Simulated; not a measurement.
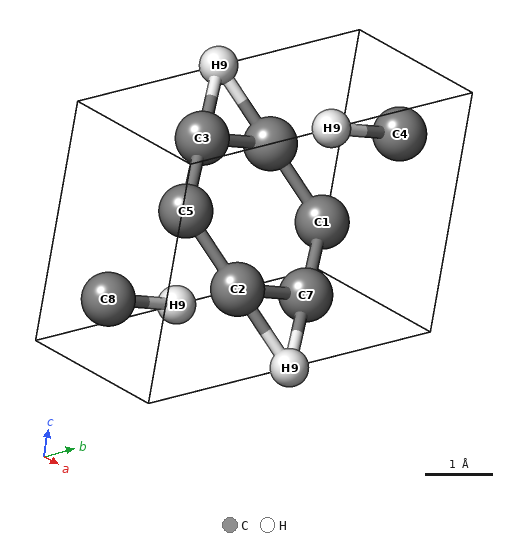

Fig. 1: The structure as given in the input (ball-and-stick view of the cell of the calculation, seen slightly off an axis; atoms are numbered from 1 in the order of the input). Near neighbours in the crystal (not all of them lie inside the picture): C has 3 C at 1.42 Å; C has 3 C at 1.42 Å and 1 H at 1.42 Å; H has 6 C at 1.42 Å.

# What a change does: single-point calculation on C₈H

System: C₈H (defect cell, 9 atoms in the cell).
Method of the first run: DFT PBE+D3(BJ), scalar-relativistic, plane waves, PAW, PAW set soft_1, no spin polarisation.

The structure derives from an entry of the Crystallography Open Database. Text and figures count atoms from 1; the logs count them from 0 in places.

**The input, the first run**
```yaml
crystal:
  lattice:
    - [-2.4649574482, 1.4231438463, -3.3582191041]
    - [2.4649574482, 1.4231438463, -3.3582191041]
    - [0.0, -2.8462876925, -3.3582191041]
  atoms:
    - { symbol: C, position: [0.3333933113, 0.8333933113, 0.3333933113] }
    - { symbol: C, position: [0.8333933113, 0.3333933113, 0.3333933113] }
    - { symbol: C, position: [0.3333933113, 0.3333933113, 0.8333933113] }
    - { symbol: C, position: [0.8333933113, 0.8333933113, 0.8333933113] }
    - { symbol: C, position: [0.6666066887, 0.1666066887, 0.6666066887] }
    - { symbol: C, position: [0.1666066887, 0.6666066887, 0.6666066887] }
    - { symbol: C, position: [0.6666066887, 0.6666066887, 0.1666066887] }
    - { symbol: C, position: [0.1666066887, 0.1666066887, 0.1666066887] }
    - { symbol: H, position: [0.999940022, -0.500059978, 0.999940022] }
basis:
  ecutwfc: 420
kpoints:
  mp_grid: { grid: [6, 6, 6] }
hamiltonian:
  xc: pbe
  pseudopotentials: { kind: paw, paw: { folder: soft_1 } }
  dispersion: d3bj
scf:
  occupations: { method: gaussian, width: 0.05 }
output:
  forces: true
  stress: true
  eigenvalues: true
  write_density: true
  write_potential: true
  elf: true
  volumetric_format: npy
```

Launched with:
```bash
dft run input.yaml --threads 4 --pin off --max-ram 8192MiB --backend cpu --events-out ev --progress --plain --runs-dir out
```

Hardware: 4 threads of Arm Neoverse V1, 24 GiB of memory available, shared host.

**Output, shortened to warnings, some set-up lines, iterations and results (the first run)**
```
Basis set: ecut = 420 eV, 1385 PW (Γ), exchange–correlation on 60×60×60 points (8 copies of the dense FFT grid, shifted against one another)
Symmetry: 6 space group operations
k-points: 32 of 216 (time reversal used)
Initial density: superposition of atomic densities (chi_scale 0.1, normalization cell, long waves kept (reshape's long-wave potential 0.03 eV rms))
[...]
SCF iter   1: F=—  HF=-2022.667454 eV  |F-HF|=—  |Δ(HF+E_count)|=         —  Δρ=1.23e-1  dr2=9.82e0  ethr=3.10e-3  ⟨swp⟩=6.1  Hψ=3938  notcnv=0  defer=1
SCF iter   2: F=—  HF=-2020.056858 eV  |F-HF|=—  |Δ(HF+E_count)|=    2.61e0  Δρ=6.90e-2  dr2=3.60e0  ethr=3.10e-3  ⟨swp⟩=2.2  Hψ=1755  notcnv=0  defer=123
SCF iter   3: F=—  HF=-2018.546065 eV  |F-HF|=—  |Δ(HF+E_count)|=    1.51e0  Δρ=1.10e-2  dr2=1.30e-1  ethr=3.10e-3  ⟨swp⟩=2.8  Hψ=1485  notcnv=0  defer=123
SCF iter   4: F=—  HF=-2018.558830 eV  |F-HF|=—  |Δ(HF+E_count)|=   1.28e-2  Δρ=2.80e-3  dr2=9.50e-3  ethr=3.95e-4  ⟨swp⟩=2.5  Hψ=1586  notcnv=0  defer=112
SCF iter   5: F=—  HF=-2018.564565 eV  |F-HF|=—  |Δ(HF+E_count)|=   5.74e-3  Δρ=1.08e-3  dr2=7.22e-4  ethr=2.88e-5  ⟨swp⟩=2.0  Hψ=1363  notcnv=0  defer=112
SCF iter   6: F=—  HF=-2018.565185 eV  |F-HF|=—  |Δ(HF+E_count)|=   6.19e-4  Δρ=3.11e-4  dr2=6.24e-5  ethr=2.19e-6  ⟨swp⟩=2.0  Hψ=1292  notcnv=0  defer=112
SCF iter   7: F=—  HF=-2018.565215 eV  |F-HF|=—  |Δ(HF+E_count)|=   3.03e-5  Δρ=5.48e-5  dr2=1.55e-6  ethr=1.89e-7  ⟨swp⟩=2.0  Hψ=1231  notcnv=0  defer=112
SCF iter   8: F=-2018.565218 eV  HF=-2018.565218 eV  |F-HF|=8.17e-8  |Δ(HF+E_count)|=   3.29e-6  Δρ=1.12e-5  dr2=6.83e-8  ethr=3.03e-10  ⟨swp⟩=15.5  Hψ=7090  notcnv=0
SCF 1 converged in 8 iterations: F = -2018.565218 eV  dr2 = 6.83e-8
SCF converged after 8 iterations
Free energy (F): -2018.565218 eV
Harris-Foulkes:  -2018.565218 eV  (|F-HF|=8.17e-8)
Internal energy: -2018.562095 eV  (E = F + TS)
E sigma→0 (E₀):  -2018.563657 eV
Entropy (-TS):   -0.003123 eV (-0.347 meV/atom)
Fermi energy:    8.702344 eV
--- Per-component energies (eV) ---
  E_band       = -69.786125
  E_kinetic    = 733.179428
  E_local      = -1208.870706  (includes V_loc(G=0)·N_el)
  E_nonlocal   = 187.082864
  E_hartree    = 380.151417
  E_xc         = -386.876315
  E_vxc        = -477.425961  (∫ρ·V_xc dr)
  E_paw        = -801.887193  (= ΣΔE_a)
  E_vpaw       = -64.052546  (= ΣTr[D̂ρ^β])
  E_aug_tail   = -0.000501  (compensation charges beyond the density's cutoff)
  E_ewald      = -920.189362
  E_disp       = -1.151728  (pairwise vdW)
  E_smearing   = -0.003123  (= −TS)
  E_closure    = -0.000000  (closes the sum)
  Σ components = -2018.565218   (vs F -2018.565218, Δ=0.00e0)
--- Forces (eV/Å), atoms counted from 1 ---
  atom   1  C     -0.00000000    -0.00000000     0.15426697
  atom   2  C     -0.00000000    -1.52587199     0.07854671
  atom   3  C     -1.32144391     0.76293600     0.07854671
  atom   4  C      1.32144391     0.76293600     0.07854671
  atom   5  C      0.00000000     0.00000000    -0.15204530
  atom   6  C      0.00000000     1.52585707    -0.08154821
  atom   7  C      1.32143098    -0.76292853    -0.08154821
  atom   8  C     -1.32143098    -0.76292853    -0.08154821
  atom   9  H      0.00000000    -0.00000000     0.00678355
  max |Σ_I F_I| component: 6.96e-7 eV/Å
--- Stress (GPa, compression-positive) ---
       15.131510      -0.000000       0.000000
       -0.000000      15.131510       0.000000
        0.000000       0.000000      -0.410894
  P = ⅓ Tr σ = 9.9507 GPa (99.507 kbar)
```

The input of the second run differs as follows (lines with − go, lines with + come):
```diff
-    - { symbol: H, position: [0.999940022, -0.500059978, 0.999940022] }
+    - { symbol: H, position: [0.9166066887, -0.4167266446, 0.999940022] }
```

Predict how the results change.

With the same functional and potentials, the second run lies 32.9 meV per atom higher. The largest force goes from 1.528 to 5.325 eV/Å. The number of SCF iterations is the same. The irreducible k-points go from 32 to 112. On the same kind of shared host the second run took about 3.4 times as long.

**Output, shortened to warnings, some set-up lines, iterations and results (the second run)**
```
Basis set: ecut = 420 eV, 1385 PW (Γ), exchange–correlation on 60×60×60 points (8 copies of the dense FFT grid, shifted against one another)
Symmetry: 1 space group operations
k-points: 112 of 216 (time reversal used)
Initial density: superposition of atomic densities (chi_scale 0.1, normalization cell, long waves kept (reshape's long-wave potential 0.03 eV rms))
[...]
SCF iter   1: F=—  HF=-2022.433034 eV  |F-HF|=—  |Δ(HF+E_count)|=         —  Δρ=1.24e-1  dr2=9.98e0  ethr=3.10e-3  ⟨swp⟩=6.0  Hψ=14024  notcnv=0  defer=9
SCF iter   2: F=—  HF=-2019.832632 eV  |F-HF|=—  |Δ(HF+E_count)|=    2.60e0  Δρ=7.06e-2  dr2=3.76e0  ethr=3.10e-3  ⟨swp⟩=2.0  Hψ=6245  notcnv=0  defer=379
SCF iter   3: F=—  HF=-2018.243149 eV  |F-HF|=—  |Δ(HF+E_count)|=    1.59e0  Δρ=1.10e-2  dr2=1.25e-1  ethr=3.10e-3  ⟨swp⟩=3.1  Hψ=6093  notcnv=0  defer=349
SCF iter   4: F=—  HF=-2018.262184 eV  |F-HF|=—  |Δ(HF+E_count)|=   1.90e-2  Δρ=3.52e-3  dr2=1.38e-2  ethr=3.79e-4  ⟨swp⟩=3.1  Hψ=6104  notcnv=0  defer=396
SCF iter   5: F=—  HF=-2018.267939 eV  |F-HF|=—  |Δ(HF+E_count)|=   5.75e-3  Δρ=1.27e-3  dr2=1.33e-3  ethr=4.19e-5  ⟨swp⟩=2.8  Hψ=4885  notcnv=0  defer=396
SCF iter   6: F=—  HF=-2018.269025 eV  |F-HF|=—  |Δ(HF+E_count)|=   1.09e-3  Δρ=2.73e-4  dr2=3.69e-5  ethr=4.02e-6  ⟨swp⟩=2.0  Hψ=4720  notcnv=0  defer=396
SCF iter   7: F=—  HF=-2018.269074 eV  |F-HF|=—  |Δ(HF+E_count)|=   4.93e-5  Δρ=5.16e-5  dr2=1.55e-6  ethr=1.12e-7  ⟨swp⟩=2.0  Hψ=4403  notcnv=0  defer=396
SCF iter   8: F=-2018.269077 eV  HF=-2018.269077 eV  |F-HF|=9.59e-8  |Δ(HF+E_count)|=   2.87e-6  Δρ=1.13e-5  dr2=8.64e-8  ethr=3.03e-10  ⟨swp⟩=16.1  Hψ=25633  notcnv=0
SCF 1 converged in 8 iterations: F = -2018.269077 eV  dr2 = 8.64e-8
SCF converged after 8 iterations
Free energy (F): -2018.269077 eV
Harris-Foulkes:  -2018.269077 eV  (|F-HF|=9.59e-8)
Internal energy: -2018.266488 eV  (E = F + TS)
E sigma→0 (E₀):  -2018.267783 eV
Entropy (-TS):   -0.002589 eV (-0.288 meV/atom)
Fermi energy:    8.648791 eV
--- Per-component energies (eV) ---
  E_band       = -73.577216
  E_kinetic    = 736.966989
  E_local      = -1223.200474  (includes V_loc(G=0)·N_el)
  E_nonlocal   = 187.645435
  E_hartree    = 383.971678
  E_xc         = -387.598204
  E_vxc        = -478.316525  (∫ρ·V_xc dr)
  E_paw        = -802.346318  (= ΣΔE_a)
  E_vpaw       = -64.613426  (= ΣTr[D̂ρ^β])
  E_aug_tail   = -0.000814  (compensation charges beyond the density's cutoff)
  E_ewald      = -912.479951
  E_disp       = -1.224829  (pairwise vdW)
  E_smearing   = -0.002589  (= −TS)
  E_closure    = 0.000000  (closes the sum)
  Σ components = -2018.269077   (vs F -2018.269077, Δ=0.00e0)
--- Forces (eV/Å), atoms counted from 1 ---
  atom   1  C      0.88480829     0.01750628     0.14429779
  atom   2  C     -1.38810194    -1.83279657     0.07683396
  atom   3  C     -0.72863077     0.02474079     0.07616809
  atom   4  C      3.11673889     4.31667142     0.08306821
  atom   5  C      0.88474423    -0.01749691    -0.14187806
  atom   6  C     -1.38805603     1.83286861    -0.07972174
  atom   7  C      3.11679502    -4.31667874    -0.09236207
  atom   8  C     -0.72868429    -0.02480386    -0.07686480
  atom   9  H     -3.76953931    -0.00001178     0.01045897
  max |Σ_I F_I| component: 7.41e-5 eV/Å
--- Stress (GPa, compression-positive) ---
       20.790484       0.000211      -0.005174
        0.000211      23.299463      -0.012224
       -0.005174      -0.012224      -0.522140
  P = ⅓ Tr σ = 14.5226 GPa (145.226 kbar)
```

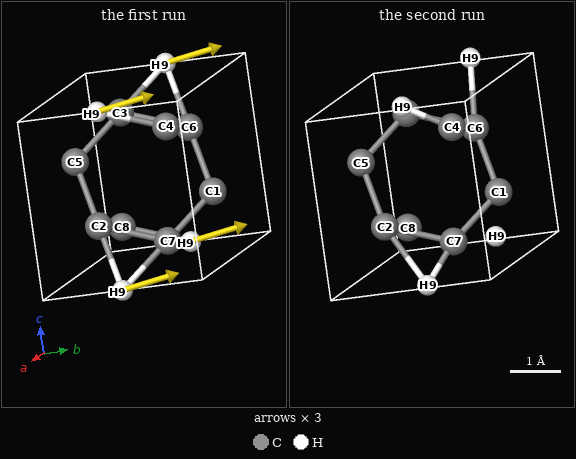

Fig. 2: The two input geometries at one scale (ball-and-stick view of the cell of the calculation, seen slightly off an axis). The yellow arrows on the first give the shifts of the atoms relative to the cell, magnified 3 times. H9 moves most: 0.41 Å. C stays in place. The cell stays as it was. Among the contacts that change: C3–H9 1.423 → 1.791 Å, C4–H9 1.423 → 1.087 Å, C2–H9 1.423 → 1.481 Å.

**The two runs side by side**

| quantity | the first run | the second run |
| --- | --- | --- |
| outcome | converged | converged |
| free energy per atom (eV) | −224.2850 | −224.2521 |
| gap on the mesh (eV) | 0.00 | 0.00 |
| largest force (eV/Å) | 1.528 | 5.325 |
| SCF iterations | 8 | 8 |
| irreducible k-points | 32 | 112 |
| plane waves at Γ | 1385 | 1385 |
| wall time (shared host) | 2.5 s | 8.6 s |
